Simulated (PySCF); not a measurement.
# Propane, 2-chloro- (C3H7Cl): electronic excitations at several levels of theory

How much do the electronic excitations of Propane, 2-chloro- (C3H7Cl) (`CC(C)Cl`) depend on the level of theory, and what does each level cost?

The runs use PySCF 2.14.0, with density-fitted response routines of our own; the level of theory stands in each step. All values are computed, except where a source is named. Atoms are numbered from 0 throughout.

**Experimental background.**

From NIST CCCBDB Release 22 (SRD 101), experimental dipoles, for the gas: dipole moment 2.17 D.

The results are compared with them further down.

## Step 1: The molecule as given

11 atoms, charge 0, multiplicity 1; geometry from: MMFF94s. The atoms were then displaced at random by about 0.03 Å, so the start is not that level's minimum.

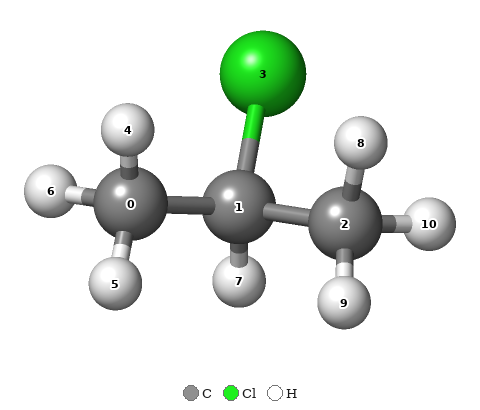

As it starts; carbon grey, chlorine green, hydrogen white, atoms numbered.

## Step 2: Optimising the geometry at PBE0-D3(BJ)/def2-SVP

What the job is given:

```
{"job": {"xc": "PBE0", "basis": "def2-SVP", "d3": "d3bj", "grid": 1, "shake": 0.03, "kind": "geom"}, "charge": 0, "multiplicity": 1}
C     -1.101110    -0.614570     0.149240
C     -0.151460     0.502430    -0.254850
C      1.226760     0.008810    -0.064860
Cl    -0.298610     1.998540     0.713090
H     -1.079700    -0.843650     1.158810
H     -1.044310    -1.427300    -0.475250
H     -2.152620    -0.177700    -0.028020
H     -0.226870     0.813900    -1.312350
H      1.465790    -0.232730     1.066270
H      1.468060    -0.882050    -0.617850
H      1.992120     0.768820    -0.303330
```

On the command line:

```sh
OMP_NUM_THREADS=1 python probes_run.py task.json out
```

One launch serves the whole session: the jobs run in the order shown.

What it wrote:

```text
step   0  E = -578.19828103  max force = 0.094577
step   1  E = -578.21640555  max force = 0.013709
step   2  E = -578.21901139  max force = 0.003476
step   3  E = -578.21922817  max force = 0.001084
step   4  E = -578.21926405  max force = 0.000548
step   5  E = -578.21931479  max force = 0.001001
step   6  E = -578.21932819  max force = 0.000632
step   7  E = -578.21933070  max force = 0.000243
optimisation converged
```

Run time: 17 s. Hardware: 1 thread of Arm Neoverse V2, shared host; peak memory 0.38 GiB.

Relaxation path:

```
step  energy from step 0 (eV)  largest force component (eV/Å)
   0                   0.0000                          4.8633
   1                  -0.4932                          0.7049
   2                  -0.5641                          0.1787
   3                  -0.5700                          0.0557
   4                  -0.5710                          0.0282
   5                  -0.5724                          0.0515
   6                  -0.5727                          0.0325
   7                  -0.5728                          0.0125
```

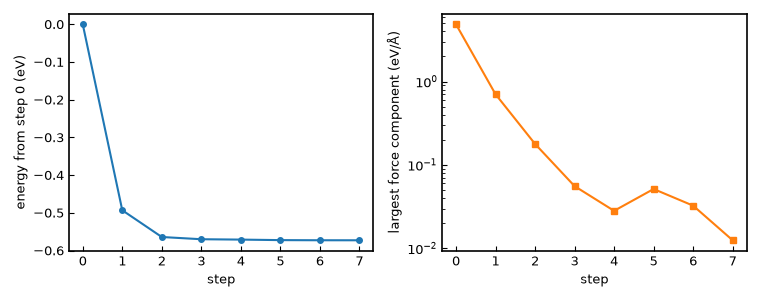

Energy and largest force along the relaxation.

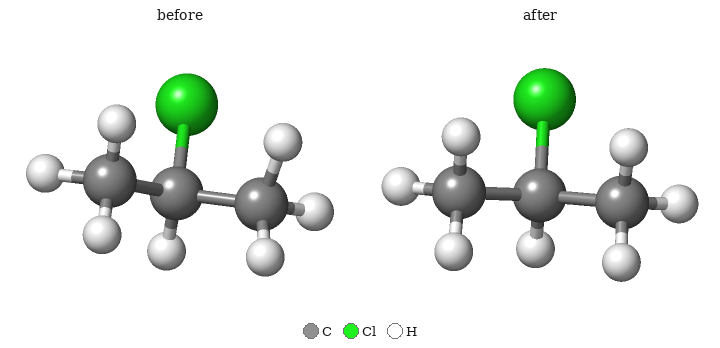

Before and after, at one scale.

Distances of close pairs at the start and the end, largest changes first:

```
  bond  before (Å)  after (Å)  change (Å)
 C2–H8       1.181      1.101      -0.080
 C0–H5       1.027      1.102      +0.076
 C0–H4       1.035      1.101      +0.065
 C0–H6       1.152      1.099      -0.054
 C1–C2       1.476      1.513      +0.037
 C2–H9       1.076      1.102      +0.026
C1–Cl3       1.788      1.810      +0.022
 C0–C1       1.521      1.513      -0.007
```

The next job starts from the end point, and lists it.

```
                         at the end point                value
  point group (found at 0.08 Å tolerance)                   Cs
rotational constants (GHz, main isotopes)  8.074, 4.573, 3.209
                        dipole moment (D)                 2.04
```

## Step 3: Excited states and response: wB97X-D/def2-SVPD

What the job is given:

```
{"job": {"kind": "uv", "xc": "wB97X-D", "basis": "def2-SVPD", "ip": true}, "charge": 0, "multiplicity": 1}
C     -1.212678    -0.441015    -0.035227
C     -0.048146     0.511415    -0.199517
C      1.298046    -0.117414     0.087964
Cl    -0.284948     1.933693     0.895161
H     -1.247681    -0.837354     0.991018
H     -1.103794    -1.289141    -0.730604
H     -2.167812     0.059876    -0.245433
H     -0.054394     0.942843    -1.211759
H      1.332253    -0.505427     1.117346
H      1.476322    -0.955188    -0.605171
H      2.110877     0.612212    -0.032875
```

With the program's defaults for keys left out, this is: TDDFT wB97X-D/def2-SVPD, vertical, gas phase, core orbitals frozen in the response.

What it wrote:

```text
coarse grid: 9224 points
cycle   1  E = -578.3879988263  dE =  2.281e-01  |g| = 2.983e-01  |ddm| = 3.816e+00
cycle   2  E = -578.4000991045  dE = -1.210e-02  |g| = 2.574e-01  |ddm| = 9.736e-01
cycle   3  E = -578.4156740168  dE = -1.557e-02  |g| = 2.847e-02  |ddm| = 4.550e-01
cycle   4  E = -578.4158950766  dE = -2.211e-04  |g| = 1.394e-02  |ddm| = 6.997e-02
cycle   5  E = -578.4159503325  dE = -5.526e-05  |g| = 2.005e-03  |ddm| = 2.859e-02
cycle   6  E = -578.4159521085  dE = -1.776e-06  |g| = 7.472e-04  |ddm| = 6.827e-03
final grid: 82976 points
cycle   7  E = -578.4868444728  dE = -6.546e-05  |g| = 3.848e-03  |ddm| = 9.799e-02
cycle   8  E = -578.4868467249  dE = -2.252e-06  |g| = 2.701e-03  |ddm| = 1.427e-02
cycle   9  E = -578.4868484972  dE = -1.772e-06  |g| = 4.802e-04  |ddm| = 4.571e-03
cycle  10  E = -578.4868485598  dE = -6.255e-08  |g| = 2.078e-04  |ddm| = 1.489e-03
cycle  11  E = -578.4868485711  dE = -1.134e-08  |g| = 2.466e-05  |ddm| = 4.234e-04
cycle  12  E = -578.4868485713  dE = -2.208e-10  |g| = 8.584e-06  |ddm| = 8.637e-05
converged SCF energy = -578.4868485713

Static polarisability (au): isotropic 53.150, principal 46.543 52.693 60.215

Singlet excitations
state   eV       nm        f      main configurations
  1   7.3835    167.9   0.00048   H->L+1 0.69, H->L 0.22
  2   7.4278    166.9   0.00137   H-1->L+1 0.69, H-1->L 0.23
  3   8.4623    146.5   0.04762   H->L 0.59, H->L+1 0.20, H->L+4 0.09
  4   8.5077    145.7   0.06630   H-1->L 0.59, H-1->L+1 0.23, H-1->L+4 0.11
  5   9.2853    133.5   0.08242   H->L+3 0.73, H->L+4 0.14
  6   9.3121    133.1   0.00792   H-1->L+3 0.80, H-1->L+4 0.10
  7   9.5607    129.7   0.01031   H->L+2 0.57, H->L+5 0.14, H-1->L+2 0.13
  8   9.5609    129.7   0.03084   H-1->L+2 0.41, H->L+2 0.19, H-2->L 0.14
  9   9.7040    127.8   0.01384   H->L+4 0.53, H->L 0.11, H-2->L+1 0.10
 10   9.7402    127.3   0.00128   H-1->L+4 0.62, H-1->L 0.14

Triplet excitations (Tamm-Dancoff, eV): 6.7391 6.7683 8.3607 8.4309
Vertical ionisation energy (delta-SCF) = 10.8958 eV
```

Run time: 27 s. Hardware: 1 thread of Arm Neoverse V2, shared host; peak memory 0.59 GiB.

Frontier orbitals and where they lie:

```
orbital      eV                       atoms
 HOMO−3  -12.25  C2 26 %, C0 26 %, H10 14 %
 HOMO−2  -11.99  Cl3 31 %, C1 16 %, C0 12 %
 HOMO−1  -10.27    Cl3 79 %, C1 8 %, C2 5 %
   HOMO  -10.25   Cl3 76 %, C1 12 %, H7 5 %
   LUMO    2.30  Cl3 18 %, C0 16 %, C2 16 %
 LUMO+1    2.40   Cl3 56 %, C1 19 %, H5 6 %
 LUMO+2    3.22  Cl3 18 %, C0 14 %, C2 14 %
```

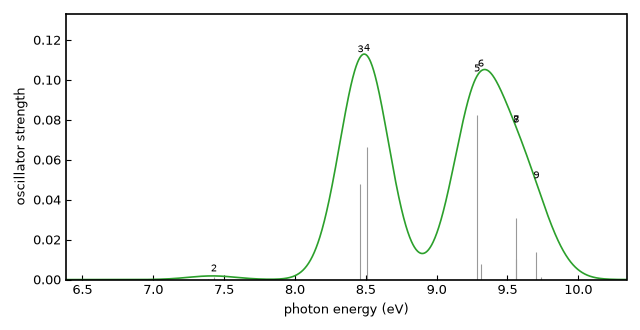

Absorption spectrum from the 10 singlet states computed; above the last one it falls off for lack of states. Lines are broadened to a width of 0.40 eV (Gaussian).

Ground-state properties from the same run:

```
           property  computed  measured
  dipole moment (D)      2.33      2.17
polarisability (Å³)      7.88         –
 HOMO–LUMO gap (eV)     12.55         –
      −ε(HOMO) (eV)     10.25         –
```

Measured: gas; NIST CCCBDB Release 22 (SRD 101), experimental dipoles.

## Step 4: TDDFT and polarisability: LC-wPBE/def2-SVPD

Same as in step 3 but for these lines:

```diff
@@ -1,2 +1,2 @@
-{"job": {"kind": "uv", "xc": "wB97X-D", "basis": "def2-SVPD", "ip": true}, "charge": 0, "multiplicity": 1}
+{"job": {"kind": "uv", "xc": "LC-wPBE", "basis": "def2-SVPD", "ip": true}, "charge": 0, "multiplicity": 1}
 C     -1.212678    -0.441015    -0.035227
```

Level: TDDFT LC-wPBE/def2-SVPD, vertical, gas phase, core orbitals frozen in the response.

What it wrote:

```text
coarse grid: 9224 points
cycle   1  E = -578.2071613954  dE =  3.024e-01  |g| = 3.310e-01  |ddm| = 3.770e+00
cycle   2  E = -578.2256889881  dE = -1.853e-02  |g| = 2.715e-01  |ddm| = 1.039e+00
cycle   3  E = -578.2428686778  dE = -1.718e-02  |g| = 2.762e-02  |ddm| = 4.948e-01
cycle   4  E = -578.2431927905  dE = -3.241e-04  |g| = 1.081e-02  |ddm| = 9.337e-02
cycle   5  E = -578.2432332901  dE = -4.050e-05  |g| = 2.300e-03  |ddm| = 2.856e-02
cycle   6  E = -578.2432362559  dE = -2.966e-06  |g| = 7.946e-04  |ddm| = 9.584e-03
final grid: 82976 points
cycle   7  E = -578.3313220001  dE = -1.934e-05  |g| = 3.577e-03  |ddm| = 4.012e-02
cycle   8  E = -578.3313234420  dE = -1.442e-06  |g| = 2.755e-03  |ddm| = 1.032e-02
cycle   9  E = -578.3313253310  dE = -1.889e-06  |g| = 2.156e-04  |ddm| = 3.941e-03
cycle  10  E = -578.3313253427  dE = -1.170e-08  |g| = 1.149e-04  |ddm| = 6.611e-04
cycle  11  E = -578.3313253462  dE = -3.561e-09  |g| = 1.429e-05  |ddm| = 2.329e-04
cycle  12  E = -578.3313253464  dE = -1.253e-10  |g| = 4.682e-06  |ddm| = 5.750e-05
converged SCF energy = -578.3313253464

Static polarisability (au): isotropic 51.887, principal 45.534 51.353 58.772

Singlet excitations
state   eV       nm        f      main configurations
  1   7.5403    164.4   0.00020   H->L+1 0.75, H->L+7 0.11, H->L+4 0.08
  2   7.5923    163.3   0.00086   H-1->L+1 0.76, H-1->L+7 0.09, H-1->L+4 0.08
  3   8.9302    138.8   0.05245   H->L 0.64, H->L+4 0.15, H->L+3 0.12
  4   9.0006    137.8   0.07499   H-1->L 0.66, H-1->L+4 0.18
  5   9.7412    127.3   0.10598   H->L+3 0.51, H->L+4 0.23
  6   9.8223    126.2   0.00737   H-1->L+3 0.67, H-1->L+4 0.17
  7  10.0368    123.5   0.07189   H-1->L+2 0.32, H-2->L+1 0.26, H-1->L+5 0.14
  8  10.1010    122.7   0.00057   H->L+2 0.62, H->L+5 0.30
  9  10.2136    121.4   0.00687   H->L+4 0.25, H->L 0.17, H->L+3 0.14
 10  10.2586    120.9   0.00281   H-1->L+4 0.28, H-1->L 0.18, H-1->L+3 0.13

Triplet excitations (Tamm-Dancoff, eV): 6.7699 6.8088 8.5280 8.6387
Vertical ionisation energy (delta-SCF) = 11.0264 eV
```

It took 37 s on 1 thread of Arm Neoverse V2, shared host; peak memory 0.57 GiB.

Key values: HOMO -11.19 eV, LUMO 2.41 eV; lowest singlet 7.54 eV.

## Step 5: TDDFT and polarisability: PBE0/6-31G*

Same as in step 4 but for these lines:

```diff
@@ -1,2 +1,2 @@
-{"job": {"kind": "uv", "xc": "LC-wPBE", "basis": "def2-SVPD", "ip": true}, "charge": 0, "multiplicity": 1}
+{"job": {"kind": "uv", "xc": "PBE0", "basis": "6-31G*"}, "charge": 0, "multiplicity": 1}
 C     -1.212678    -0.441015    -0.035227
```

Method: TDDFT PBE0/6-31G*, vertical, gas phase, core orbitals frozen in the response.

What it wrote:

```text
coarse grid: 9224 points
cycle   1  E = -578.4271578380  dE =  1.482e-01  |g| = 3.352e-01  |ddm| = 2.734e+00
cycle   2  E = -578.4302567161  dE = -3.099e-03  |g| = 3.337e-01  |ddm| = 7.289e-01
cycle   3  E = -578.4590011098  dE = -2.874e-02  |g| = 2.765e-02  |ddm| = 3.293e-01
cycle   4  E = -578.4591487931  dE = -1.477e-04  |g| = 1.417e-02  |ddm| = 3.929e-02
cycle   5  E = -578.4591965896  dE = -4.780e-05  |g| = 3.504e-03  |ddm| = 1.649e-02
cycle   6  E = -578.4591999928  dE = -3.403e-06  |g| = 5.739e-04  |ddm| = 5.473e-03
final grid: 82976 points
cycle   7  E = -578.4215372163  dE = -1.614e-05  |g| = 6.997e-03  |ddm| = 1.577e-02
cycle   8  E = -578.4215316250  dE =  5.591e-06  |g| = 8.482e-03  |ddm| = 1.446e-02
cycle   9  E = -578.4215503984  dE = -1.877e-05  |g| = 7.662e-04  |ddm| = 8.333e-03
cycle  10  E = -578.4215505544  dE = -1.560e-07  |g| = 1.244e-04  |ddm| = 1.043e-03
cycle  11  E = -578.4215505579  dE = -3.497e-09  |g| = 3.239e-05  |ddm| = 1.170e-04
cycle  12  E = -578.4215505582  dE = -2.619e-10  |g| = 7.946e-06  |ddm| = 4.920e-05
converged SCF energy = -578.4215505582

Static polarisability (au): isotropic 42.229, principal 35.437 40.060 51.192

Singlet excitations
state   eV       nm        f      main configurations
  1   7.5088    165.1   0.00060   H->L 0.99
  2   7.5474    164.3   0.00002   H-1->L 0.99
  3   9.6316    128.7   0.00140   H->L+1 0.71, H-2->L 0.20
  4   9.6463    128.5   0.01066   H-1->L+1 0.93
  5   9.7082    127.7   0.03581   H-4->L 0.39, H-2->L 0.34, H->L+1 0.26
  6   9.7522    127.1   0.01989   H-3->L 0.93
  7  10.3104    120.3   0.25466   H-4->L 0.48, H-2->L 0.36
  8  10.7261    115.6   0.00043   H-1->L+2 0.96
  9  10.7981    114.8   0.04495   H->L+2 0.94
 10  10.8493    114.3   0.00990   H-5->L 0.96

Triplet excitations (Tamm-Dancoff, eV): 6.6877 6.7124 8.3764 9.2563
```

Run time: 4.1 s. Hardware: 1 thread of Arm Neoverse V2, shared host; peak memory 0.42 GiB.

In short: HOMO -8.17 eV, LUMO 1.15 eV; lowest singlet 7.51 eV.

## Step 6: Ultraviolet spectrum: PBE0/def2-SVP

Same as in step 5 but for these lines:

```diff
@@ -1,2 +1,2 @@
-{"job": {"kind": "uv", "xc": "PBE0", "basis": "6-31G*"}, "charge": 0, "multiplicity": 1}
+{"job": {"kind": "uv", "xc": "PBE0", "basis": "def2-SVP"}, "charge": 0, "multiplicity": 1}
 C     -1.212678    -0.441015    -0.035227
```

Level: TDDFT PBE0/def2-SVP, vertical, gas phase, core orbitals frozen in the response.

What it wrote:

```text
coarse grid: 9224 points
cycle   1  E = -578.1218533435  dE =  1.167e-01  |g| = 3.144e-01  |ddm| = 3.039e+00
cycle   2  E = -578.1238676377  dE = -2.014e-03  |g| = 3.216e-01  |ddm| = 7.490e-01
cycle   3  E = -578.1494504040  dE = -2.558e-02  |g| = 3.298e-02  |ddm| = 3.458e-01
cycle   4  E = -578.1496615925  dE = -2.112e-04  |g| = 1.638e-02  |ddm| = 4.778e-02
cycle   5  E = -578.1497259625  dE = -6.437e-05  |g| = 4.149e-03  |ddm| = 1.946e-02
cycle   6  E = -578.1497306140  dE = -4.651e-06  |g| = 4.743e-04  |ddm| = 6.409e-03
final grid: 82976 points
cycle   7  E = -578.2124527451  dE = -1.667e-05  |g| = 6.520e-03  |ddm| = 1.954e-02
cycle   8  E = -578.2124476827  dE =  5.062e-06  |g| = 7.892e-03  |ddm| = 1.348e-02
cycle   9  E = -578.2124640283  dE = -1.635e-05  |g| = 8.070e-04  |ddm| = 7.866e-03
cycle  10  E = -578.2124641941  dE = -1.658e-07  |g| = 1.179e-04  |ddm| = 1.141e-03
cycle  11  E = -578.2124641972  dE = -3.127e-09  |g| = 3.068e-05  |ddm| = 1.403e-04
cycle  12  E = -578.2124641974  dE = -2.301e-10  |g| = 5.553e-06  |ddm| = 4.607e-05
converged SCF energy = -578.2124641974

Static polarisability (au): isotropic 42.877, principal 36.421 42.143 50.068

Singlet excitations
state   eV       nm        f      main configurations
  1   7.6424    162.2   0.00055   H->L 0.92
  2   7.7027    161.0   0.00010   H-1->L 0.93
  3   8.7437    141.8   0.01465   H->L+1 0.90
  4   8.7604    141.5   0.01738   H-1->L+1 0.93
  5   9.7445    127.2   0.03500   H->L+2 0.73, H-2->L 0.21
  6   9.7831    126.7   0.00083   H-1->L+2 0.98
  7   9.8754    125.5   0.04151   H-2->L 0.43, H-4->L 0.25, H->L+2 0.24
  8   9.9840    124.2   0.03101   H-3->L 0.94
  9  10.1083    122.7   0.01082   H->L+3 0.98
 10  10.1183    122.5   0.00196   H-1->L+3 0.65, H-4->L 0.29

Triplet excitations (Tamm-Dancoff, eV): 6.8346 6.8720 8.5134 8.5668
```

Wall time 5.2 s (1 thread of Arm Neoverse V2, shared host); peak memory 0.48 GiB.

This run: HOMO -8.06 eV, LUMO 1.34 eV; lowest singlet 7.64 eV.

## Step 7: Ultraviolet spectrum: PBE0/def2-TZVP

Same as in step 6 but for these lines:

```diff
@@ -1,2 +1,2 @@
-{"job": {"kind": "uv", "xc": "PBE0", "basis": "def2-SVP"}, "charge": 0, "multiplicity": 1}
+{"job": {"kind": "uv", "xc": "PBE0", "basis": "def2-TZVP"}, "charge": 0, "multiplicity": 1}
 C     -1.212678    -0.441015    -0.035227
```

With the program's defaults for keys left out, this is: TDDFT PBE0/def2-TZVP, vertical, gas phase, core orbitals frozen in the response.

What it wrote:

```text
coarse grid: 9224 points
cycle   1  E = -578.4746751886  dE =  1.377e-01  |g| = 3.404e-01  |ddm| = 2.170e+00
cycle   2  E = -578.4761960772  dE = -1.521e-03  |g| = 3.528e-01  |ddm| = 6.231e-01
cycle   3  E = -578.5054402883  dE = -2.924e-02  |g| = 2.779e-02  |ddm| = 2.880e-01
cycle   4  E = -578.5055277303  dE = -8.744e-05  |g| = 1.961e-02  |ddm| = 3.948e-02
cycle   5  E = -578.5056181246  dE = -9.039e-05  |g| = 3.954e-03  |ddm| = 1.505e-02
cycle   6  E = -578.5056217965  dE = -3.672e-06  |g| = 1.522e-03  |ddm| = 4.805e-03
final grid: 82976 points
cycle   7  E = -578.4987588550  dE = -4.318e-05  |g| = 7.856e-03  |ddm| = 4.056e-02
cycle   8  E = -578.4987492192  dE =  9.636e-06  |g| = 9.861e-03  |ddm| = 1.191e-02
cycle   9  E = -578.4987736975  dE = -2.448e-05  |g| = 1.153e-03  |ddm| = 7.119e-03
cycle  10  E = -578.4987739766  dE = -2.791e-07  |g| = 2.219e-04  |ddm| = 1.003e-03
cycle  11  E = -578.4987739873  dE = -1.068e-08  |g| = 5.259e-05  |ddm| = 1.682e-04
cycle  12  E = -578.4987739879  dE = -5.900e-10  |g| = 1.112e-05  |ddm| = 6.746e-05
converged SCF energy = -578.4987739879

Static polarisability (au): isotropic 50.134, principal 42.898 49.274 58.231

Singlet excitations
state   eV       nm        f      main configurations
  1   7.3674    168.3   0.00033   H->L 0.85, H->L+1 0.14
  2   7.4078    167.4   0.00080   H-1->L 0.87, H-1->L+1 0.11
  3   8.3354    148.7   0.01878   H->L+1 0.83, H->L 0.14
  4   8.3562    148.4   0.02452   H-1->L+1 0.87, H-1->L 0.12
  5   9.3446    132.7   0.04151   H->L+2 0.79, H-2->L 0.16
  6   9.3800    132.2   0.00407   H-1->L+2 0.97
  7   9.4578    131.1   0.02675   H-2->L 0.48, H-1->L+3 0.22, H->L+2 0.18
  8   9.5339    130.0   0.00201   H->L+3 0.93
  9   9.6015    129.1   0.02464   H-3->L 0.89
 10   9.6215    128.9   0.01331   H-1->L+3 0.64, H-4->L 0.25

Triplet excitations (Tamm-Dancoff, eV): 6.5785 6.6046 8.1364 8.2346
```

It took 12 s on 1 thread of Arm Neoverse V2, shared host; peak memory 0.71 GiB.

This run: HOMO -8.26 eV, LUMO 0.86 eV; lowest singlet 7.37 eV.

## Step 8: Excited states and response: PBE0/aug-cc-pVDZ

Same as in step 7 but for these lines:

```diff
@@ -1,2 +1,2 @@
-{"job": {"kind": "uv", "xc": "PBE0", "basis": "def2-TZVP"}, "charge": 0, "multiplicity": 1}
+{"job": {"kind": "uv", "xc": "PBE0", "basis": "aug-cc-pVDZ"}, "charge": 0, "multiplicity": 1}
 C     -1.212678    -0.441015    -0.035227
```

Method: TDDFT PBE0/aug-cc-pVDZ, vertical, gas phase, core orbitals frozen in the response.

What it wrote:

```text
coarse grid: 9224 points
cycle   1  E = -578.4204442441  dE =  1.674e-01  |g| = 3.226e-01  |ddm| = 6.788e+00
cycle   2  E = -578.4218146007  dE = -1.370e-03  |g| = 3.314e-01  |ddm| = 1.334e+00
cycle   3  E = -578.4497958276  dE = -2.798e-02  |g| = 2.597e-02  |ddm| = 6.684e-01
cycle   4  E = -578.4499055087  dE = -1.097e-04  |g| = 1.632e-02  |ddm| = 7.950e-02
cycle   5  E = -578.4499713853  dE = -6.588e-05  |g| = 3.626e-03  |ddm| = 3.576e-02
cycle   6  E = -578.4499750639  dE = -3.679e-06  |g| = 5.943e-04  |ddm| = 9.105e-03
final grid: 82976 points
cycle   7  E = -578.4623715443  dE = -1.724e-05  |g| = 7.231e-03  |ddm| = 1.328e-01
cycle   8  E = -578.4623633197  dE =  8.225e-06  |g| = 9.149e-03  |ddm| = 3.581e-02
cycle   9  E = -578.4623853293  dE = -2.201e-05  |g| = 9.291e-04  |ddm| = 1.824e-02
cycle  10  E = -578.4623855568  dE = -2.275e-07  |g| = 1.281e-04  |ddm| = 1.839e-03
cycle  11  E = -578.4623855604  dE = -3.638e-09  |g| = 3.521e-05  |ddm| = 3.621e-04
cycle  12  E = -578.4623855608  dE = -3.270e-10  |g| = 8.512e-06  |ddm| = 1.261e-04
converged SCF energy = -578.4623855608

Static polarisability (au): isotropic 54.317, principal 47.138 53.896 61.918

Singlet excitations
state   eV       nm        f      main configurations
  1   7.1767    172.8   0.00714   H->L 0.53, H->L+3 0.23, H->L+1 0.18
  2   7.2019    172.2   0.00757   H-1->L 0.56, H-1->L+3 0.23, H-1->L+1 0.15
  3   7.3343    169.0   0.01935   H->L 0.42, H->L+3 0.27, H->L+4 0.18
  4   7.3777    168.1   0.02877   H-1->L 0.40, H-1->L+3 0.27, H-1->L+4 0.17
  5   7.8910    157.1   0.02809   H->L+1 0.69, H->L+3 0.26
  6   7.9235    156.5   0.00118   H-1->L+1 0.65, H-1->L+3 0.26
  7   7.9837    155.3   0.00192   H->L+2 0.93
  8   8.0326    154.4   0.00115   H-1->L+2 0.96
  9   8.1500    152.1   0.03415   H->L+4 0.73, H->L+3 0.18
 10   8.1737    151.7   0.01643   H-1->L+4 0.75, H-1->L+3 0.17

Triplet excitations (Tamm-Dancoff, eV): 6.5607 6.5987 7.1679 7.2260
```

Wall time 11 s (1 thread of Arm Neoverse V2, shared host); peak memory 0.66 GiB.

In short: HOMO -8.30 eV, LUMO -0.11 eV; lowest singlet 7.18 eV.

[end of part 1 of 2]
